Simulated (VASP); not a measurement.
# The band structure of InSe

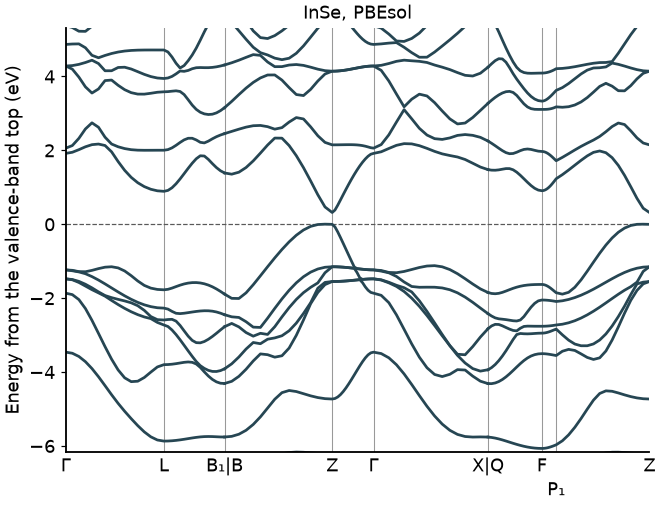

InSe (space group R3m, No. 160), with a = 3.963 Å and c = 24.166 Å. The plot shows bands computed with PBEsol in VASP (6 × 6 × 6 k-points). Zero is the top of the valence band.

Along this path the valence-band top lies between Z and B (about 7 % of the way from Z) and the conduction-band bottom at Z. The gap is 0.32 eV, only 5 meV less than the smallest vertical one. Another maximum, between Z and P₁ (about 7 % of the way from Z), lies only 1 meV lower. Spin–orbit coupling is left out; with In in the crystal it would split and shift some of these bands, gaps included.

Run time: 1.8 min on 4 MPI ranks of AMD EPYC 7R43 (Zen 3), shared host (VASP, SCF and bands, PBEsol+D3(BJ), InSe, 4 atoms, k-mesh 6×6×6, cutoff 400 eV).
